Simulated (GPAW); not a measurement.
# PbI2 (P-3m1): changed settings of a GW run in GPAW

A base run on PbI2 (P-3m1), then changed inputs.

Program: GPAW 26.7.0. Level of theory: PBE and many-body steps on it, plane waves. Results are calculated unless marked as measured.

## Step 1: The structure

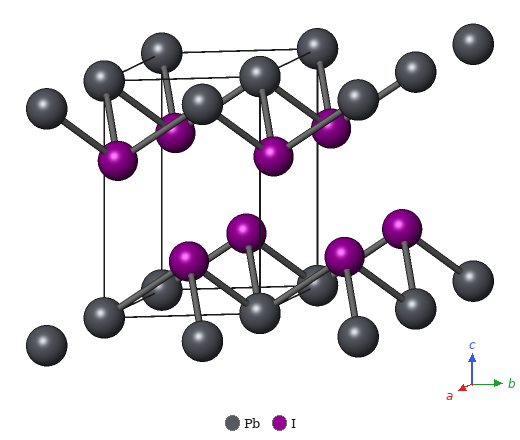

The starting structure, seen slightly off an axis (lead dark grey, iodine purple). 2×2×1 cells are drawn. Bonds to atoms that aren't drawn are left out. Some periodic images of atoms are drawn too.

Coordinates:

```cif
data_structure
_symmetry_space_group_name_H-M 'P 1'
_symmetry_Int_Tables_number 1
_cell_length_a 4.5550
_cell_length_b 4.5550
_cell_length_c 6.9770
_cell_angle_alpha 90.000
_cell_angle_beta 90.000
_cell_angle_gamma 120.000
_cell_volume 125.36
loop_
_atom_site_label
_atom_site_type_symbol
_atom_site_fract_x
_atom_site_fract_y
_atom_site_fract_z
_atom_site_occupancy
Pb1 Pb 0.00000 0.00000 0.00000 1
I2 I 0.33333 0.66667 0.26500 1
I3 I 0.66667 0.33333 0.73500 1
```

The cell and positions come from the Crystallography Open Database and are kept as given unless a step says otherwise. Spin-orbit coupling is left out unless a step names it.

## Step 2: Base

This step: GPAW 26.7.0; G0W0 on PBE, plane waves, PAW.

G0W0 replaces the xc potential by the self-energy, built once from these orbitals. Only a window of levels is corrected, while the sums run over the empty bands that the input names.

Input file run.py:

```python
import json
import numpy as np
from gpaw.mpi import world
from gpaw.response.g0w0 import G0W0

gw = G0W0('full.gpw',
    filename='gw',
    kpts=[0, 2],
    bands=(12, 16),
    ecut=100,
    nbands=284,
    integrate_gamma='WS',
    mpa={'npoles': 4, 'wrange': [0, 40], 'varpi': 20.0, 'eta0': 0.01, 'eta_rest': 1.0, 'alpha': 1})
gw.calculate()
res = {mode: {k: v for k, v in r.items() if k != 'sigma_eskwn'}
       for mode, r in gw.all_results.items()}

if world.rank == 0:
    with open('result.json', 'w') as f:
        json.dump(res, f, default=lambda x: x.tolist())
```

Command:

```bash
$ mpirun -n 4 gpaw python run.py
```

Numbers of over 12 decimals in the logs are rounded to 6 here.

The program printed:

```text
Using integrator: PointIntegrator
FrequencyGridDescriptor(from 0.000+0.010j to 40.000+20.000j eV, 8 points)
Nonperiodic BCs:  [False False False]
Using integrator: PointIntegrator
FrequencyGridDescriptor(from 0.000+0.010j to 40.000+20.000j eV, 8 points)
Nonperiodic BCs:  [False False False]
  ___  _ _ _
 |   || | | |
 | | || | | |
 |__ ||_____|
 |___|

BZ k-points: Symmetries present (total): 12

  [... matrices ...]
36 k-points: 3 x 3 x 4 Monkhorst-Pack grid + [0.000000,0.000000,1/8]
10 k-points in the irreducible part of the Brillouin zone
       k-points in crystal coordinates                weights
   0:     0.00000000    0.00000000    0.00000000          1/36
   1:     0.00000000    0.00000000    0.25000000          2/36
   2:     0.00000000    0.00000000    0.50000000          1/36
   3:     0.33333333    0.00000000   -0.25000000          6/36
   4:     0.33333333    0.00000000    0.00000000          6/36
   5:     0.33333333    0.00000000    0.25000000          6/36
   6:     0.33333333    0.00000000    0.50000000          6/36
   7:     0.33333333    0.33333333    0.00000000          2/36
   8:     0.33333333    0.33333333    0.25000000          4/36
   9:     0.33333333    0.33333333    0.50000000          2/36

Distributing spins, k-points and bands (1 x 2 x 4) over 4 processes
Number of blocks: 1

Quasi particle states:
k-points (IBZ indices): [0, 2]
Band range: (12, 16)
  [... matrices ...]
Computational parameters:
Plane wave cut-off: 100 eV
Number of bands: 284
Coulomb cutoff: None
Broadening: 0.1 eV

fxc modes: GW
Kernel: RPA
Using multipole approximation:
  Number of poles: 4
  Energy range: Re(E[-1]) = 1.470 Hartree
  Imaginary range: Im(E[-1]) = 0.735 Hartree
  Imaginary shift: Im(E[1]) = 0.037 Hartree
  Imaginary Origin shift: Im(E[0])= 0.000 Hartree
Summing all q:

Calculating screened Coulomb potential
No Coulomb truncation
FrequencyGridDescriptor(from 0.000+0.010j to 40.000+20.000j eV, 8 points)
Removing empty qpoint cache files...

Calculating chi0 body with:
    Ground state adapter containing:
    Number of spins: 1
    Number of kpoints: 36
    Number of irreducible kpoints: 10
    Number of completely occupied states: 14
    Number of partially occupied states: 14
    Occupied states memory: 4.306640625 M / cpu

    Linear response parametrization:
    q_c: [0.0, 0.0, 0.0]
    Number of frequency points: 8
    Planewave cutoff: 100.0
    Number of bands: 284
    Number of planewaves: 299
    Broadening (eta): 1e-06
    comm.size: 4
    kncomm.size: 4
    blockcomm.size: 1

    Memory estimate of potentially large arrays:
        chi0_wGG: 10.913208 M / cpu
Integrating chi0 body.

Symmetries of q_c:
    Direct symmetries (Uq -> q): 12
    Indirect symmetries (TUq -> q): 0
In total 12 allowed symmetries.

  [... matrices ...]
10 groups of equivalent kpoints. 72.222222% reduction.

Integral kind: response function
Integrating chi0 head and wings.

Symmetries of q_c:
    Direct symmetries (Uq -> q): 12
    Indirect symmetries (TUq -> q): 0
In total 12 allowed symmetries.

  [... matrices ...]
10 groups of equivalent kpoints. 72.222222% reduction.

Integral kind: response function wings

Calculating chi0 body with:
    Ground state adapter containing:
    Number of spins: 1
    Number of kpoints: 36
    Number of irreducible kpoints: 10
    Number of completely occupied states: 14
    Number of partially occupied states: 14
    Occupied states memory: 4.306640625 M / cpu

[... the further q-points ...]

Results:
f:      Occupation numbers
eps:     KS-eigenvalues [eV]
vxc:     KS vxc [eV]
exx:     Exact exchange [eV]
sigma:   Self-energies [eV]
dsigma:  Self-energy derivatives
Z:       Renormalization factors
qp:      QP-energies [eV]

k-point 0 (0): (0.000, 0.000, 0.000)                GW
band       f     eps     vxc     exx   sigma  dsigma       Z      qp
                                                                   GW
  12   1.000   1.761 -14.513 -17.400   1.852  -0.328   0.753   0.982
  13   1.000   1.986 -14.620 -17.270   1.733  -0.329   0.753   1.296
  14   0.000   5.152 -11.101  -7.428  -3.287  -0.262   0.792   5.458
  15   0.000   6.051 -12.349  -8.498  -3.381  -0.280   0.781   6.418

k-point 1 (2): (0.000, 0.000, 0.500)                GW
band       f     eps     vxc     exx   sigma  dsigma       Z      qp
                                                                   GW
  12   1.000   1.938 -14.719 -17.517   1.790  -0.323   0.756   1.176
  13   1.000   2.718 -15.313 -17.194   1.128  -0.297   0.771   2.138
  14   0.000   4.914 -10.973  -7.319  -3.274  -0.256   0.796   5.216
  15   0.000   5.860 -12.015  -8.258  -3.320  -0.274   0.785   6.204
```

The job ended after 4.6 min (4 MPI ranks of Intel Xeon Platinum 8375C at 2.90GHz (Ice Lake), shared host; peak memory 1.8 GiB; 18 min of CPU time).

Numbers from this step:

- G0W0 gap on the points computed: 3.078 eV
- least direct G0W0 gap on the computed points: 3.078 eV
- Z at the valence top: 0.7708
- Z at the conduction bottom: 0.7962
- starting gap on the mesh: 2.196 eV
- k of the valence top: 0, 0, 0.5
- k of the conduction bottom: 0, 0, 0.5

The gap on the mesh goes from 2.20 eV to 3.08 eV, a correction of +0.88 eV.

## Step 3: Number of poles

Edit run.py of step 2 so:

```diff
@@ -12,3 +12,3 @@
     integrate_gamma='WS',
-    mpa={'npoles': 4, 'wrange': [0, 40], 'varpi': 20.0, 'eta0': 0.01, 'eta_rest': 1.0, 'alpha': 1})
+    mpa={'npoles': 6, 'wrange': [0, 60], 'varpi': 20.0, 'eta0': 0.01, 'eta_rest': 1.0, 'alpha': 1})
 gw.calculate()
```

Command:

```bash
$ mpirun -n 4 gpaw python run.py
```

The program printed:

```text
Using integrator: PointIntegrator
FrequencyGridDescriptor(from 0.000+0.010j to 60.000+20.000j eV, 12 points)
Nonperiodic BCs:  [False False False]
Using integrator: PointIntegrator
FrequencyGridDescriptor(from 0.000+0.010j to 60.000+20.000j eV, 12 points)
Nonperiodic BCs:  [False False False]
  ___  _ _ _
 |   || | | |
 | | || | | |
 |__ ||_____|
 |___|

BZ k-points: Symmetries present (total): 12

  [... matrices ...]
36 k-points: 3 x 3 x 4 Monkhorst-Pack grid + [0.000000,0.000000,1/8]
10 k-points in the irreducible part of the Brillouin zone
       k-points in crystal coordinates                weights
   0:     0.00000000    0.00000000    0.00000000          1/36
   1:     0.00000000    0.00000000    0.25000000          2/36
   2:     0.00000000    0.00000000    0.50000000          1/36
[...]
8:     0.33333333    0.33333333    0.25000000          4/36
   9:     0.33333333    0.33333333    0.50000000          2/36

Distributing spins, k-points and bands (1 x 2 x 4) over 4 processes
Number of blocks: 1

Quasi particle states:
k-points (IBZ indices): [0, 2]
Band range: (12, 16)
  [... matrices ...]
Computational parameters:
Plane wave cut-off: 100 eV
Number of bands: 284
Coulomb cutoff: None
Broadening: 0.1 eV

fxc modes: GW
Kernel: RPA
Using multipole approximation:
  Number of poles: 6
  Energy range: Re(E[-1]) = 2.205 Hartree
  Imaginary range: Im(E[-1]) = 0.735 Hartree
  Imaginary shift: Im(E[1]) = 0.037 Hartree
  Imaginary Origin shift: Im(E[0])= 0.000 Hartree
Summing all q:

Calculating screened Coulomb potential
No Coulomb truncation
FrequencyGridDescriptor(from 0.000+0.010j to 60.000+20.000j eV, 12 points)
Removing empty qpoint cache files...

Calculating chi0 body with:
    Ground state adapter containing:
    Number of spins: 1
[...]
q_c: [0.0, 0.0, 0.0]
    Number of frequency points: 12
    Planewave cutoff: 100.0
    Number of bands: 284
    Number of planewaves: 299
    Broadening (eta): 1e-06
    comm.size: 4
    kncomm.size: 4
    blockcomm.size: 1

    Memory estimate of potentially large arrays:
        chi0_wGG: 16.369812 M / cpu
Integrating chi0 body.

Symmetries of q_c:
    Direct symmetries (Uq -> q): 12
    Indirect symmetries (TUq -> q): 0
In total 12 allowed symmetries.

  [... matrices ...]
10 groups of equivalent kpoints. 72.222222% reduction.

Integral kind: response function
Integrating chi0 head and wings.

Symmetries of q_c:
    Direct symmetries (Uq -> q): 12
    Indirect symmetries (TUq -> q): 0
In total 12 allowed symmetries.

  [... matrices ...]
10 groups of equivalent kpoints. 72.222222% reduction.

Integral kind: response function wings

Calculating chi0 body with:
    Ground state adapter containing:
    Number of spins: 1
    Number of kpoints: 36
    Number of irreducible kpoints: 10
    Number of completely occupied states: 14
    Number of partially occupied states: 14
    Occupied states memory: 4.306640625 M / cpu

[... the further q-points ...]

Results:
f:      Occupation numbers
eps:     KS-eigenvalues [eV]
vxc:     KS vxc [eV]
exx:     Exact exchange [eV]
sigma:   Self-energies [eV]
dsigma:  Self-energy derivatives
Z:       Renormalization factors
qp:      QP-energies [eV]

k-point 0 (0): (0.000, 0.000, 0.000)                GW
band       f     eps     vxc     exx   sigma  dsigma       Z      qp
                                                                   GW
  12   1.000   1.761 -14.513 -17.400   1.873  -0.333   0.750   1.000
  13   1.000   1.986 -14.620 -17.270   1.751  -0.333   0.750   1.311
  14   0.000   5.152 -11.101  -7.428  -3.313  -0.264   0.791   5.437
[...]
k-point 1 (2): (0.000, 0.000, 0.500)                GW
band       f     eps     vxc     exx   sigma  dsigma       Z      qp
                                                                   GW
[...]
14   0.000   4.914 -10.973  -7.319  -3.301  -0.257   0.795   5.195
  15   0.000   5.860 -12.015  -8.258  -3.334  -0.274   0.785   6.192
```

Run time: 6.2 min. Hardware: 4 MPI ranks; peak memory 2.4 GiB.

Numbers from this step:

* G0W0 gap on the points computed: 3.057 eV
* least direct G0W0 gap on the computed points: 3.057 eV
* Z at the valence top: 0.7689
* Z at the conduction bottom: 0.7952
* starting gap on the mesh: 2.196 eV
* k of the valence top: 0, 0, 0.5
* k of the conduction bottom: 0, 0, 0.5

Against G0W0 in GPAW (3×3×4 mesh, 284 bands, screening to 100 eV, multipole), the gap moves by −0.022 eV.

## Step 4: The runs together

Times are wall times on 4 MPI ranks of Intel Xeon Platinum 8375C at 2.90GHz (Ice Lake), shared host, good to a factor of about two.

```csv
run,mesh,bands,screening cutoff (eV),DFT gap (eV),gap on the mesh (eV),direct (eV),time
base,3×3×4,284,100,2.196,3.078,3.078,4.6 min
number of poles,3×3×4,284,100,2.196,3.057,3.057,6.2 min
```

## Step 5: Results

* base: 3.078 eV
* number of poles: 3.057 eV
* known limits: not at the basis limit; no spin-orbit coupling; coarse k mesh

Number of poles: −0.022 eV against base. Bands and cutoff are finite, so the gap is not at the basis limit. The miss can reach some tenths of an eV and take either sign; the mesh is an error of its own. These stock PAW sets were not made for GW; the filled d or f shell of I lies in the frozen core, which bears on start and correction. In the G0W0 runs levels were corrected at 2 k points alone, so a gap called «on the mesh» is the least over those, and an edge elsewhere would be missed. The 3×3×4 mesh is coarse for this cell, which bears on the long-range parts of exchange and screening. Where an edge is built on 6p states of lead, bismuth or thallium, scalar-relativistic gaps usually stand too wide, by a few tenths to over one eV. The many-body steps are scalar-relativistic: spin-orbit coupling is not in them.

[Paths, hosts, dates, memory and timing lines, banners, echoed tables and standing remarks are left out of the program output.]

[Logs are printed without paths, hosts, clocks, repeated set-up lines and the standing remarks that a program may print on its own settings, such as how far it seeks lower states.]

[Runs of the session that timed out or met a known fault of the program may be left out.]

[Hosts, paths, dates, database ids (printed as entryN), source tags and the programs' standing remarks are cut or masked in the printed files.]
